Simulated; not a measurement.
# BH8NSi2: single points with varied inputs

Aim: run BH8NSi2 under a spread of inputs, and see what each costs and gives.

The runs use an electronic-structure code, Gaussian basis; the settings change from run to run.

## Step 1: The molecule

An earlier PBE0-D4 in a triple-zeta def2 set relaxation fixed the geometry.

SMILES `BN([SiH3])[SiH3]`, 12 atoms, charge 0, spin multiplicity 1.

Atoms are counted from 1 here; the program's logs count them from 0.

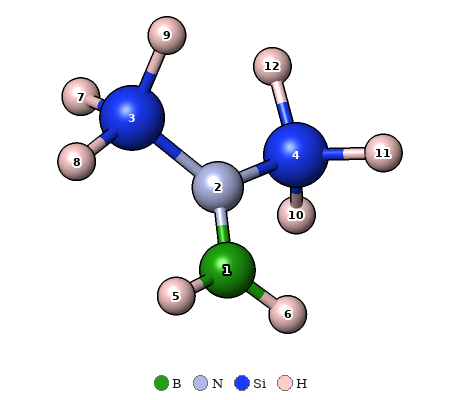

The structure; boron green, nitrogen light blue, silicon blue, hydrogen pink; atoms are numbered from 1 in the order of the file.

## Step 2: PBE-QIDH/def2-mTZVPP

Set apart from the defaults: finite nuclei, a point charge of 0.50 e beside it.

in.yaml

```yaml
crystal:
  periodic: [false, false, false]
  atoms:
    - {symbol: B, position_ang: [-0.968475, 0.987828, -0.915149]}
    - {symbol: N, position_ang: [-0.164670, 0.148671, -0.118964]}
    - {symbol: Si, position_ang: [-0.682100, -0.433396, 1.449716]}
    - {symbol: Si, position_ang: [1.404922, -0.305754, -0.761962]}
    - {symbol: H, position_ang: [-2.050372, 1.334903, -0.534958]}
    - {symbol: H, position_ang: [-0.552303, 1.351166, -1.983319]}
    - {symbol: H, position_ang: [0.279460, 0.008287, 2.493480]}
    - {symbol: H, position_ang: [-2.031380, 0.107281, 1.733477]}
    - {symbol: H, position_ang: [-0.712277, -1.919418, 1.451425]}
    - {symbol: H, position_ang: [2.242363, 0.897295, -0.987915]}
    - {symbol: H, position_ang: [1.249607, -1.049598, -2.035646]}
    - {symbol: H, position_ang: [2.062225, -1.182267, 0.243817]}
basis:
  gaussian: {orbitals: def2-mTZVPP, nuclear_model: gaussian, point_charges: [{charge: 0.50, position_ang: [5.958, -0.497, -0.969]}]}
hamiltonian: {xc: {name: PBE-QIDH}}
output: {forces: true}
```

Command:

```sh
$ dft run in.yaml --threads 4 --pin off --events-out ev --progress --plain --max-ram 10444MiB
```

What it wrote (excerpt; [...] marks lines left out):

```text
Functional definition: PBE-QIDH
  name "PBE-QIDH"
  cite "Brémond, Sancho-García, Pérez-Jiménez & Adamo, J. Chem. Phys. 141, 031101 (2014) doi:10.1063/1.4890314"
  cite "Perdew, Burke & Ernzerhof, Phys. Rev. Lett. 77, 3865 (1996) doi:10.1103/PhysRevLett.77.3865"
[...]
1278 factors; integrals over basis functions are off by at most 1.7e-3 eV
[...]
mean field -18034.03125004 eV, -662.7384245336 hartree, gradient 6.8e-6 eV, S^2 0.000000; 0 other end points of the search recorded, 0 dependent functions left out
12 core orbitals not correlated: weight in the atoms' cores, before any rotation towards them, 1.000 or more for the frozen orbitals, at most 0.000 for the correlated occupied ones
reference -18034.03126610 eV, -662.7384251236 hartree; 12, 12 occupied and 113, 113 virtual orbitals, 1278 factors
second order -15.14837113 eV of doubles, -0.00000000 eV of singles
[...]
Total energy: -18039.08072314 eV, -662.9239892473 hartree
Atom 0 at    -0.968475     0.987828    -0.915149 Å, force    -0.171744     0.153064    -0.136539 eV/Å
Atom 1 at    -0.164670     0.148671    -0.118964 Å, force     0.326167    -0.088626    -0.051550 eV/Å
Atom 2 at    -0.682100    -0.433396     1.449716 Å, force    -0.190679    -0.079770     0.268465 eV/Å
Atom 3 at     1.404922    -0.305754    -0.761962 Å, force    -0.362038     0.008053    -0.006871 eV/Å
Atom 4 at    -2.050372     1.334903    -0.534958 Å, force     0.199449    -0.064307    -0.067977 eV/Å
Atom 5 at    -0.552303     1.351166    -1.983319 Å, force    -0.051463    -0.058123     0.163760 eV/Å
Atom 6 at     0.279460     0.008287     2.493480 Å, force    -0.095669    -0.051990    -0.151320 eV/Å
Atom 7 at    -2.031380     0.107281     1.733477 Å, force     0.196825    -0.068606    -0.048550 eV/Å
Atom 8 at    -0.712277    -1.919418     1.451425 Å, force     0.029499     0.195839    -0.017729 eV/Å
Atom 9 at     2.242363     0.897295    -0.987915 Å, force     0.002186    -0.145841     0.013413 eV/Å
Atom 10 at     1.249607    -1.049598    -2.035646 Å, force     0.099908     0.098706     0.154478 eV/Å
Atom 11 at     2.062225    -1.182267     0.243817 Å, force     0.016552     0.095853    -0.123120 eV/Å
Dipole moment:    -0.044843    -0.088835     0.116699 e Å
```

It took 9 s on 4 threads of Arm Neoverse N1, shared host.

Largest force 0.362 eV/Å, dipole 0.74 D.

## Step 3: HSE06/6-31G

This run has D4 dispersion.

Edit in.yaml of step 2 so:

```diff
@@ -16,4 +16,3 @@
 basis:
-  gaussian: {orbitals: def2-mTZVPP, nuclear_model: gaussian, point_charges: [{charge: 0.50, position_ang: [5.958, -0.497, -0.969]}]}
-hamiltonian: {xc: {name: PBE-QIDH}}
-output: {forces: true}
+  gaussian: {orbitals: 6-31G}
+hamiltonian: {xc: {name: HSE06}, dispersion: d4}
```

Launched as before.

What it wrote (excerpt; [...] marks lines left out):

```text
Functional definition: HSE06
  name "HSE06"
  cite "Heyd, Scuseria & Ernzerhof, J. Chem. Phys. 118, 8207 (2003) doi:10.1063/1.1564060"
  cite "Krukau, Vydrov, Izmaylov & Scuseria, J. Chem. Phys. 125, 224106 (2006) doi:10.1063/1.2404663"
  cite "Heyd & Scuseria, J. Chem. Phys. 120, 7274 (2004) doi:10.1063/1.1668634"
  cite "Ernzerhof & Perdew, J. Chem. Phys. 109, 3313 (1998) doi:10.1063/1.476928"
  cite "Perdew, Burke & Ernzerhof, Phys. Rev. Lett. 77, 3865 (1996) doi:10.1103/PhysRevLett.77.3865"
  parent pbe
[...]
  # The whole range is PBE's own exchange, as in plane waves. The composition of these papers is wPBEh.
[...]
794 factors; integrals over basis functions are off by at most 2.2e-4 eV
138 factors; integrals over basis functions are off by at most 4.9e-7 eV
[...]
mean field -18039.20517498 eV, -662.9285627679 hartree, gradient 1.6e-5 eV, S^2 0.000000; 0 other end points of the search recorded, 0 dependent functions left out
reference -18039.20521420 eV, -662.9285642095 hartree; 24, 24 occupied and 36, 36 virtual orbitals, 794 factors
Total energy: -18039.42516352 eV, -662.9366471978 hartree
```

It took 1.4 s on 4 threads of Arm Neoverse N1, shared host.

## Step 4: BHLYP/aug-pcseg-2

Set apart from the defaults: coordinates scaled by 1.25, D3(BJ) with three-body dispersion.

in.yaml

```yaml
crystal:
  periodic: [false, false, false]
  atoms:
    - {symbol: B, position_ang: [-1.210593, 1.234785, -1.143937]}
    - {symbol: N, position_ang: [-0.205838, 0.185839, -0.148705]}
    - {symbol: Si, position_ang: [-0.852625, -0.541745, 1.812145]}
    - {symbol: Si, position_ang: [1.756153, -0.382192, -0.952453]}
    - {symbol: H, position_ang: [-2.562965, 1.668628, -0.668698]}
    - {symbol: H, position_ang: [-0.690379, 1.688958, -2.479149]}
    - {symbol: H, position_ang: [0.349325, 0.010359, 3.116850]}
    - {symbol: H, position_ang: [-2.539225, 0.134102, 2.166846]}
    - {symbol: H, position_ang: [-0.890346, -2.399273, 1.814281]}
    - {symbol: H, position_ang: [2.802954, 1.121619, -1.234894]}
    - {symbol: H, position_ang: [1.562008, -1.311997, -2.544557]}
    - {symbol: H, position_ang: [2.577781, -1.477834, 0.304771]}
basis:
  gaussian: {orbitals: aug-pcseg-2}
hamiltonian: {xc: {name: BHLYP}, dispersion: d3bjatm}
output: {forces: true}
```

The command is unchanged.

What it wrote (excerpt; [...] marks lines left out):

```text
Functional definition: BHLYP
  name "BHLYP"
  cite "Becke, J. Chem. Phys. 98, 1372 (1993) doi:10.1063/1.464304"
  cite "Becke, Phys. Rev. A 38, 3098 (1988) doi:10.1103/PhysRevA.38.3098"
  cite "Lee, Yang & Parr, Phys. Rev. B 37, 785 (1988) doi:10.1103/PhysRevB.37.785"
[...]
1653 factors; their error is unknown
[...]
mean field -18042.64632172 eV, -663.0550225784 hartree, gradient 3.0e-5 eV, S^2 0.000000; 0 other end points of the search recorded, 0 dependent functions left out
[...]
reference -18042.64662203 eV, -663.0550336146 hartree; 24, 24 occupied and 352, 352 virtual orbitals, 1653 factors
Total energy: -18043.12628055 eV, -663.0726607400 hartree
Atom 0 at    -1.210593     1.234785    -1.143937 Å, force     1.349758    -1.421317     1.358995 eV/Å
Atom 1 at    -0.205838     0.185839    -0.148705 Å, force    -0.934820     1.161793    -1.273117 eV/Å
Atom 2 at    -0.852625    -0.541745     1.812145 Å, force     0.337780     0.322933    -0.918471 eV/Å
Atom 3 at     1.756153    -0.382192    -0.952453 Å, force    -0.865470     0.163044     0.516610 eV/Å
Atom 4 at    -2.562965     1.668628    -0.668698 Å, force     3.523675    -1.207192    -1.095705 eV/Å
Atom 5 at    -0.690379     1.688958    -2.479149 Å, force    -1.203670    -1.249485     3.458166 eV/Å
Atom 6 at     0.349325     0.010359     3.116850 Å, force    -2.156503    -0.965308    -2.427521 eV/Å
Atom 7 at    -2.539225     0.134102     2.166846 Å, force     3.103051    -1.201700    -0.729966 eV/Å
Atom 8 at    -0.890346    -2.399273     1.814281 Å, force     0.081867     3.385524    -0.075225 eV/Å
Atom 9 at     2.802954     1.121619    -1.234894 Å, force    -1.968043    -2.709546     0.521237 eV/Å
Atom 10 at     1.562008    -1.311997    -2.544557 Å, force     0.291076     1.720634     2.905271 eV/Å
Atom 11 at     2.577781    -1.477834     0.304771 Å, force    -1.558702     2.000619    -2.240273 eV/Å
Dipole moment:     0.097855    -0.107936     0.107636 e Å
```

Run time: 17 s. Hardware: 4 threads of Arm Neoverse N1, shared host; peak memory 1.6 GiB.

Largest force 3.883 eV/Å, dipole 0.87 D.

## Step 5: PBEsol/aug-cc-pVTZ

Set apart from the defaults: D3(BJ) with three-body dispersion.

in.yaml

```yaml
crystal:
  periodic: [false, false, false]
  atoms:
    - {symbol: B, position_ang: [-0.968475, 0.987828, -0.915149]}
    - {symbol: N, position_ang: [-0.164670, 0.148671, -0.118964]}
    - {symbol: Si, position_ang: [-0.682100, -0.433396, 1.449716]}
    - {symbol: Si, position_ang: [1.404922, -0.305754, -0.761962]}
    - {symbol: H, position_ang: [-2.050372, 1.334903, -0.534958]}
    - {symbol: H, position_ang: [-0.552303, 1.351166, -1.983319]}
    - {symbol: H, position_ang: [0.279460, 0.008287, 2.493480]}
    - {symbol: H, position_ang: [-2.031380, 0.107281, 1.733477]}
    - {symbol: H, position_ang: [-0.712277, -1.919418, 1.451425]}
    - {symbol: H, position_ang: [2.242363, 0.897295, -0.987915]}
    - {symbol: H, position_ang: [1.249607, -1.049598, -2.035646]}
    - {symbol: H, position_ang: [2.062225, -1.182267, 0.243817]}
basis:
  gaussian: {orbitals: aug-cc-pVTZ}
hamiltonian: {xc: {name: PBEsol}, dispersion: d3bjatm}
```

Same command.

What it wrote:

```text
Functional definition: PBEsol
  name "PBEsol"
  cite "Perdew et al., Phys. Rev. Lett. 100, 136406 (2008) doi:10.1103/PhysRevLett.100.136406"
  cite "Perdew, Burke & Ernzerhof, Phys. Rev. Lett. 77, 3865 (1996) doi:10.1103/PhysRevLett.77.3865"
  parent pbesol
  exchange = pbesol_x
  correlation = pbesol_c
1620 factors; their error is unknown
mean field evaluation 1: about -17992.2469 eV, gradient 7.3e1 eV
mean field evaluation 2: about -17942.4784 eV, gradient 1.4e2 eV
mean field evaluation 4: about -18003.1908 eV, gradient 1.1e1 eV
mean field evaluation 8: about -18003.4775 eV, gradient 3.3e-1 eV
mean field evaluation 16: about -18003.4777 eV, gradient 7.9e-5 eV
mean field -18003.47767463 eV, -661.6156013472 hartree, gradient 7.9e-5 eV, S^2 0.000000; 0 other end points of the search recorded, 0 dependent functions left out
reference -18003.47775999 eV, -661.6156044842 hartree; 24, 24 occupied and 352, 352 virtual orbitals, 1620 factors
Total energy: -18003.59542953 eV, -661.6199287600 hartree
```

Wall time 7.5 s (4 threads of Arm Neoverse N1, shared host); peak memory 0.68 GiB.

## Step 6: CAM-B3LYP/def2-TZVPP

This run has charge -1, multiplicity 2, a grid of angular degree 11.

Edit in.yaml of step 5 so:

```diff
@@ -16,3 +16,6 @@
 basis:
-  gaussian: {orbitals: aug-cc-pVTZ}
-hamiltonian: {xc: {name: PBEsol}, dispersion: d3bjatm}
+  gaussian: {orbitals: def2-TZVPP, final_grid: {core_spheres: 5, valence_spheres: 4, degree: 11}}
+total_charge: -1
+magnetization: {spin_polarized: true, initial_magnetization: 1}
+hamiltonian: {xc: {name: CAM-B3LYP}}
+output: {forces: true}
```

Same command.

What it wrote (excerpt; [...] marks lines left out):

```text
Functional definition: CAM-B3LYP
  name "CAM-B3LYP"
  cite "Yanai, Tew & Handy, Chem. Phys. Lett. 393, 51 (2004) doi:10.1016/j.cplett.2004.06.011"
  cite "Iikura, Tsuneda, Yanai & Hirao, J. Chem. Phys. 115, 3540 (2001) doi:10.1063/1.1383587"
  cite "Becke, Phys. Rev. A 38, 3098 (1988) doi:10.1103/PhysRevA.38.3098"
  cite "Lee, Yang & Parr, Phys. Rev. B 37, 785 (1988) doi:10.1103/PhysRevB.37.785"
  cite "Vosko, Wilk & Nusair, Can. J. Phys. 58, 1200 (1980) doi:10.1139/p80-159"
[...]
  # Exact exchange under (alpha + beta erf(omega r))/r, Becke's under what is left of 1/r.
[...]
1378 factors; their error is unknown
384 factors; integrals over basis functions are off by at most 1.6e-5 eV
[...]
mean field -18052.96271393 eV, -663.4341429991 hartree, gradient 3.4e-6 eV, S^2 0.753241; 2 other end points of the search recorded, 0 dependent functions left out
[...]
Atom 2 at    -0.682100    -0.433396     1.449716 Å, force     0.476222     0.672984    -1.703287 eV/Å
Atom 3 at     1.404922    -0.305754    -0.761962 Å, force    -1.825995     0.461272     0.875172 eV/Å
Atom 4 at    -2.050372     1.334903    -0.534958 Å, force    -0.120968     0.030543     0.058430 eV/Å
Atom 5 at    -0.552303     1.351166    -1.983319 Å, force     0.094056     0.020384    -0.127855 eV/Å
Atom 6 at     0.279460     0.008287     2.493480 Å, force    -0.097035    -0.110566     0.259418 eV/Å
Atom 7 at    -2.031380     0.107281     1.733477 Å, force     0.053627    -0.106122     0.147960 eV/Å
Atom 8 at    -0.712277    -1.919418     1.451425 Å, force    -0.085721    -0.084765     0.273667 eV/Å
Atom 9 at     2.242363     0.897295    -0.987915 Å, force     0.195577    -0.014822    -0.154045 eV/Å
Atom 10 at     1.249607    -1.049598    -2.035646 Å, force     0.194436    -0.017586    -0.154658 eV/Å
Atom 11 at     2.062225    -1.182267     0.243817 Å, force     0.214305    -0.072534    -0.068768 eV/Å
Dipole moment:     0.718587    -0.785418     0.778165 e Å
```

Wall time 21 s (4 threads of Arm Neoverse N1, shared host); peak memory 1 GiB.

Largest force 4.352 eV/Å, ⟨S²⟩ 0.753.

[end of part 1 of 2]
